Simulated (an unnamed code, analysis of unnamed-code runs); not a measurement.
# CaO (Fm-3m): V_O (F centre), q = +1, part 2 of 2

How does the lattice of CaO (Fm-3m) respond to V_O (F centre) at charge +1, and which states lie at the filling edge? The model is a cell of 64 host atoms with 1 O taken out.

unnamed code; plane-wave PAW DFT, PBE; relaxation and single points of a defect supercell at fixed charge in a uniform background.

So far: The starting structure; Geometry, PBE.

**3. Levels and charges at this geometry**

Level of this step: plane-wave PAW DFT, PBE; single point of a charged defect supercell on the structure relaxed with PBE (unnamed code).

Defect states can disperse in a cell of this size, so the energy is taken again at a 2×2×2 shifted mesh, on the relaxed structure. This run also reports how far each state near the gap is spread, and the spin density at the nuclei.

The sampling is now a 2×2×2 shifted mesh.

The input, qp1_M1.point/input.yaml:

```yaml
crystal:
  checkpoint: "../qp1_M1.relax_smeared.run"
  host: checkpoint
total_charge: 1
basis:
  ecutwfc: 420
  xc_grid: 2
hamiltonian:
  xc: pbe
kpoints:
  mp_grid: { grid: [2, 2, 2], shift: [0.5, 0.5, 0.5] }
magnetization:
  spin_polarized: true
  initial_magnetization: 1
  spin_locking: { lock_magnetization: hard }
scf:
  occupations: { method: fermi_dirac, width: 0.01 }
  max_iter: 60
output:
  forces: true
  eigenvalues: true
  charged_corrections:
    epsilon: 3.79
    static_epsilon: 16.73
    defect_position: [0.25, 0.5, 0.5]
  eigenstates: { localisation: true }
  populations: true
  efg: {}
  band_densities: [{ bands: [v1, v1] }, { bands: [c1, c1] }]
  write_density: true
  write_potential: true
  volumetric_format: npy
checkpoint:
  read: "../qp1_M1.relax_smeared.run"
  write: "../qp1_M1.point.run"
  compress: false
  write_wavefunctions: false
  write_every: 100000
```

On the command line:

```bash
> dft run input.yaml --threads 8 --pin off --max-ram 14131MiB --backend cpu --events-out ev --progress --plain --runs-dir out
```

Numbers of over 12 decimals in the logs are rounded to 6 here.

The program printed:

```text
[...]
Warning: at least one further symmetry operation maps every atom of the structure, as the run holds it, onto an atom to within 2.29e-5 (fractional), and is not used: no operation is sought that the atoms, as the run holds them, miss by more than 2.00e-5, [...]
crystal.checkpoint: the structure is that of <dir>, a `relax` run, at its step 5: its result, under pbe at a charge of 1 e; 63 atoms read, 0 with a starting moment; crystal.structure_sha256 for this input is
[...]
Crystal: 63 atoms, lattice volume = 901.814 Å³
Basis set: ecut = 420 eV, 17557 PW (Γ), exchange–correlation on 144×144×144 points (8 copies of the dense FFT grid, shifted against one another)
Bands: 316, of which v1, the nominal top of the filled ones, is band 253 counted from 1 (252 counted from 0)
Symmetry: 1 space group operations
[...]
k-points: 4 of 8 (time reversal used)
[...]
Starting moments: Σ|m| = 1 μB on 63 of 63 sites; this step starts from the density that it was given
[...]
SCF iter   8: F=-75845.871727 eV  HF=-75845.871727 eV  |F-HF|=2.30e-9  |Δ(HF+E_count)|=   2.53e-8  Δρ=4.24e-7 (↑4.07e-7 ↓4.24e-7)  dr2=5.06e-9  dr2_m=5.85e-11  M=1.000 μB ∫|m|=1.016 μB  ethr=7.39e-12  ⟨swp⟩=6.6  Hψ=12167  notcnv=0
SCF 1 converged in 8 iterations: F = -75845.871727 eV  dr2 = 5.06e-9
[...]
SCF converged after 8 iterations
Stability checked in part: among states of this total moment the steps that led to this state did not find it unstable. No probe was made; neither looks for a lower state of another moment (fixed_total_moment; see scf.lower_state_search)
Magnetization: 1.0000 μB (253.0000 up, 252.0000 down)
Absolute magnetization: 1.0166 μB (∫|ρ↑−ρ↓|, with the PAW one-centre terms)
[...]
Per-site moments (μB) at R_I (Å): [(-2.12254679805214e-6, 0.991356), (-9.138916886062275e-5, 0.995151), (0.00039316, 0.984774), [... 60 left out ...]
Free energy (F): -75845.871727 eV
[...]
Internal energy: -75845.871727 eV  (E = F + TS)
E sigma→0 (E₀):  -75845.871727 eV
Fermi energy:    9.945052 (↑ 10.389459, ↓ 8.951127) eV
[...]
--- Forces (eV/Å), atoms counted from 1 ---
  atom   1  Ca     0.01857650     0.00096662     0.00014156
  atom   2  Ca    -0.00233462    -0.00110604    -0.00151469
  [... 9 atoms left out ...]
  atom  12  Ca    -0.00043777     0.09835935     0.00013880
  [... 6 atoms left out ...]
  atom  19  Ca    -0.00059857     0.00041221     0.09839452
  [... 4 atoms left out ...]
  atom  24  O      0.00044357     0.03743117    -0.03797909
  atom  25  Ca     0.09809972     0.00019334    -0.00006002
  [... 1 atom left out ...]
  atom  27  Ca     0.00052534     0.00069908    -0.09810242
  atom  28  Ca    -0.00045745    -0.09791873    -0.00008083
  atom  29  O     -0.03744809    -0.00069094     0.03769410
  atom  30  O     -0.03723650     0.03769146    -0.00042348
  atom  31  O      0.00056357     0.03734072     0.03780015
  [... 24 atoms left out ...]
  atom  56  Ca    -0.09814371     0.00024029     0.00067045
  [... 7 atoms left out ...]
  max |Σ_I F_I| component: 1.43e-4 eV/Å
--- PAW observables at the nuclei: V_zz in 10²¹ V/m², potentials from the cell's mean, atoms counted from 1 ---
  [... 22 lines on atoms farther from the defect left out ...]
  atom  12  Ca V_zz =    +2.639639   η = 0.0010   by run symmetry: allowed
            electrostatic potential = -2216.679285 V   contact ρ = 41254.345542 e/Å³   contact ρ_s (e/Å³): all electrons +0.549663, valence +0.575532
  [... 12 lines on atoms farther from the defect left out ...]
  atom  19  Ca V_zz =    +2.639862   η = 0.0001   by run symmetry: allowed
[...]
atom  24  O  V_zz =    +0.501116   η = 0.7988   by run symmetry: allowed
[...]
atom  25  Ca V_zz =    +2.640093   η = 0.0005   by run symmetry: allowed
[...]
atom  27  Ca V_zz =    +2.640745   η = 0.0002   by run symmetry: allowed
[...]
atom  28  Ca V_zz =    +2.641422   η = 0.0008   by run symmetry: allowed
[...]
atom  29  O  V_zz =    +0.501045   η = 0.7988   by run symmetry: allowed
[...]
atom  30  O  V_zz =    +0.501078   η = 0.7987   by run symmetry: allowed
[...]
atom  31  O  V_zz =    +0.500737   η = 0.7981   by run symmetry: allowed
[...]
atom  56  Ca V_zz =    +2.640492   η = 0.0006   by run symmetry: allowed
[...]
--- Charged-cell corrections in eV (Makov–Payne, q = +1.000 e, ε = 3.790 of the electrons, 16.730 with the ions) ---
[...]
E_corr1          = +0.557890  (monopole, q²α_M/2εL)
  F Makov-Payne    = n/a  (the rows are of the electrons' constant alone; dft place-levels tells what screens the charge)
[...]
--- Band table (eV; the first three rows and the last of 8) ---
[...]
[... further k-points left out ...]
--- Löwdin populations: 63 sites ---
  site symbol       q [e]    m [muB]
     0     Ca      8.3560     0.0008
     1     Ca      8.3566     0.0011
  [... 9 atoms left out ...]
    11     Ca      8.4144     0.0824
  [... 6 atoms left out ...]
    18     Ca      8.4144     0.0824
  [... 4 atoms left out ...]
    23      O      7.3277     0.0076
    24     Ca      8.4144     0.0824
  [... 1 atom left out ...]
    26     Ca      8.4144     0.0824
    27     Ca      8.4145     0.0824
    28      O      7.3278     0.0076
    29      O      7.3278     0.0076
    30      O      7.3278     0.0076
  [... 24 atoms left out ...]
    55     Ca      8.4144     0.0824
  [... 7 atoms left out ...]
  spilling = 0.020045 (of n_electrons = 505.000000)
--- Band densities, each state counted as filled ---
  window                                       electrons  max residual (eV)  cut levels
  bands: [v1, v1]                    1.000000 + 1.000000             1.0e-4           0
  bands: [c1, c1]                    1.000000 + 1.000000             2.9e-4           0
```

Elapsed: 2.7 min, on 8 threads of Arm Neoverse V1, shared host; peak memory 9 GiB.

In the SCF lines HF is the Harris–Foulkes energy and dr2 the Hartree energy of the density residual, in eV; the loop may stop once dr2 is under the threshold and the program's other checks hold. Hψ counts applications of the Hamiltonian.

Under PBE at a 2×2×2 shifted mesh the largest force component on this structure is 0.10 eV/Å.

From eigenstates.tsv, first k-point; energies on the run's zero. The participation number counts the atoms that a state is spread over, of 63; bands count from 0.

```tsv
spin	band	energy (eV)	occupation	participation	largest share on	share
down	246	7.031	1.00	22.6	O13	0.06
down	247	7.105	1.00	24.8	O39	0.08
down	248	7.105	1.00	24.8	O6	0.08
down	249	7.118	1.00	26.7	O36	0.06
down	250	7.258	1.00	30.2	O36	0.04
down	251	7.258	1.00	30.2	O6	0.05
down	252	10.637	0.00	9.6	Ca12	0.13
down	253	11.573	0.00	52.9	Ca12	0.03
down	254	11.616	0.00	54.6	Ca40	0.02
down	255	11.616	0.00	54.6	Ca4	0.02
down	256	12.083	0.00	52.0	Ca20	0.03
up	247	7.102	1.00	24.7	O39	0.08
up	248	7.102	1.00	24.7	O6	0.08
up	249	7.116	1.00	26.6	O36	0.06
up	250	7.256	1.00	30.0	O36	0.05
up	251	7.256	1.00	30.0	O6	0.05
up	252	9.253	1.00	9.3	Ca12	0.13
up	253	11.526	0.00	48.7	Ca12	0.04
up	254	11.595	0.00	53.7	Ca12	0.03
up	255	11.595	0.00	53.7	Ca19	0.03
up	256	12.033	0.00	49.6	Ca25	0.03
up	257	12.043	0.00	48.6	Ca12	0.04
```

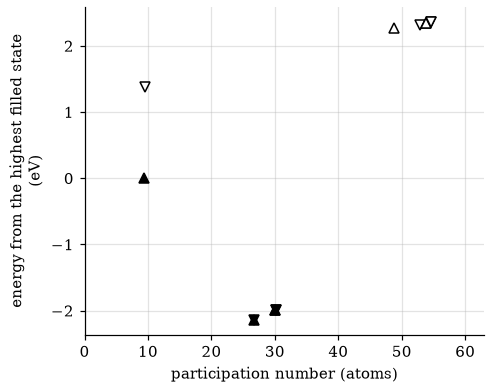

States next to the filling edge at the first k-point: energy against spread. Filled marks are occupied, open marks empty; triangles up and down are the spins.

Under PBE at the first k-point of a 2×2×2 shifted mesh, the highest filled state is spin up, spread over 9 of 63 atoms, and the lowest empty one, 1.38 eV above it, is spin down, spread over 10 of 63 atoms.

Löwdin populations of the atoms near the centre, and their excess over far atoms of the same element, which can also hold differences between inequivalent host sites (the log counts sites from 0):

```tsv
atom	distance from the centre (Å)	electrons	excess
Ca28	2.53	8.414	0.059
Ca25	2.54	8.414	0.059
Ca27	2.54	8.414	0.059
Ca19	2.54	8.414	0.059
Ca56	2.54	8.414	0.059
Ca12	2.55	8.414	0.059
O30	3.38	7.328	0.001
O31	3.38	7.328	0.001
```

The atoms' spheres hold 0.19 of the 1 μB, none over 0.02 μB.

Isotropic hyperfine couplings from the contact spin densities (Fermi contact term with core polarisation, no dipolar part), the largest:

```tsv
atom	isotope	distance from the centre (Å)	contact spin density (e/Å³)	A (MHz)
Ca28	43Ca	2.53	0.550	-24.5
Ca25	43Ca	2.54	0.550	-24.5
Ca27	43Ca	2.54	0.550	-24.5
Ca12	43Ca	2.55	0.550	-24.5
Ca56	43Ca	2.54	0.550	-24.5
Ca19	43Ca	2.54	0.550	-24.5
O15	17O	4.82	0.0521	-4.7
O23	17O	4.83	0.0521	-4.7
O62	17O	4.83	0.0521	-4.7
O8	17O	3.39	0.0387	-3.5
```

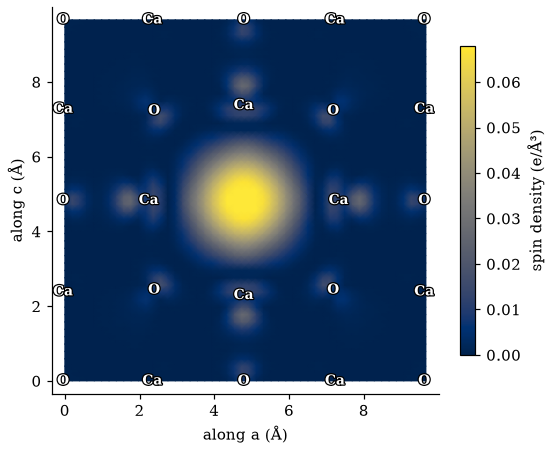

Spin density in the ac plane at fractional y = 0.500, through the centre, with atoms of Ca and O within 0.45 Å of it.

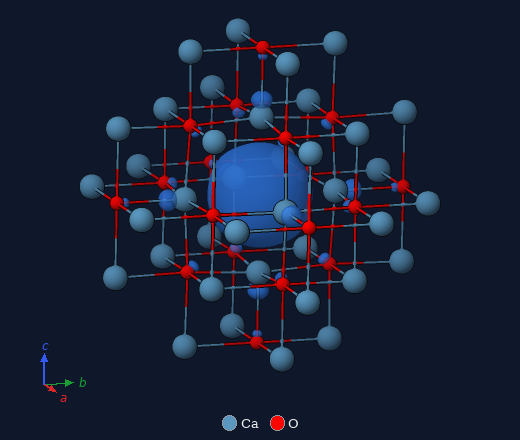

Surface of spin density = 0.013 e/Å³, which holds about 70 % of the integral of its size. Atoms within 5.5 Å of the centre are drawn.

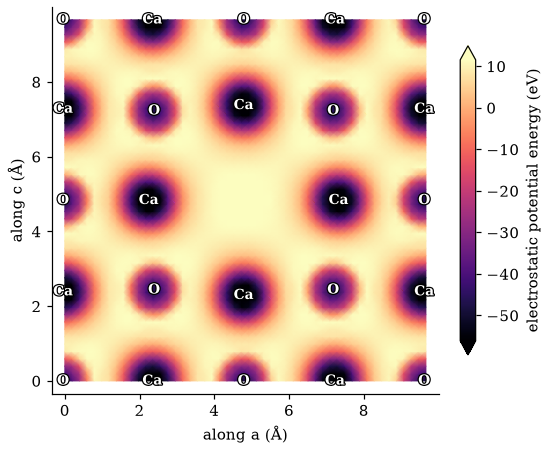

Electrostatic potential energy in the ac plane at fractional y = 0.500, through the centre, with atoms of Ca and O within 0.45 Å of it. With pseudopotentials it is smooth inside the atoms' cores, unlike the true potential.

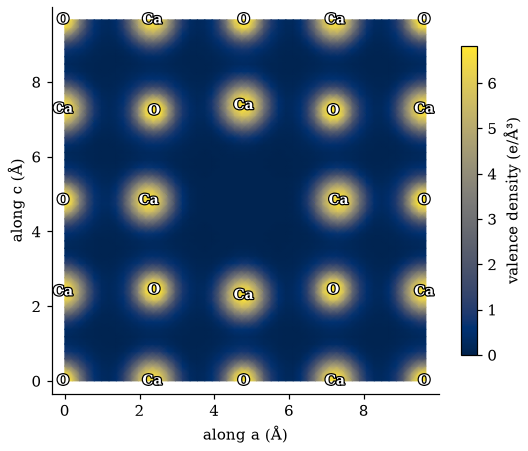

Valence density in the ac plane at fractional y = 0.500, through the centre, with atoms of Ca and O within 0.45 Å of it. It is the smooth field of the valence electrons, not physical close to the nuclei.

**4. Summary of results**

| Quantity | Value |
| --- | --- |
| charge | +1 |
| total moment | 1.00 μB, locked in the input |
| energy gained in the first finished relaxation of this state as set up | 1.20 eV, from the randomly displaced start |
| largest displacement from the ideal sites | 0.13 Å |
| atoms nearest to the centre | Ca 2.53, Ca 2.54, Ca 2.54, Ca 2.54, Ca 2.54, Ca 2.55 Å |
| highest filled state at the first k-point | spin up, spread over 9 of 63 atoms |
| lowest empty state at the first k-point | 1.38 eV above it, spin down, spread over 10 of 63 atoms |
| largest contact hyperfine coupling | -25 MHz (43Ca, Ca28) |

In words: At charge +1 the cell relaxes by 1.20 eV from its start (a figure that depends in part on that start) in its first finished relaxation; after the last one (PBE) atoms stand up to 0.13 Å from the ideal sites; at the first k-point the highest filled state is spread over 9 of 63 atoms and the lowest empty one lies 1.38 eV above it. place-levels (PBE) holds charge +1 at 1 μB. The energy fell by 1.205 eV from the randomly displaced start; against the sites as typed, Ca56 ends farthest off, by 0.13 Å, once the mean shift is taken out. Against a neutral run at the same places, place-levels reads the difference in charge as narrow (0.65 Å where it is widest against the cell, wide from 1.67 Å); the carrier so read can be that of either run. What this leaves open: PBE makes the gap too small and tends to spread out bound carriers.

[Logs are printed without paths, hosts, clocks, repeated set-up lines and the standing remarks that a program may print on its own settings, such as how far it seeks lower states.]

[Hosts, paths, dates, database ids (printed as entryN), source tags and the programs' standing remarks are cut or masked in the printed files.]

[A defect's name tells the site on which it was built; relaxed atoms can leave that site.]

[For some hosts the program warned that the k-mesh of the response run may be too coarse for force constants and the static dielectric constant; such warnings are not shown here.]
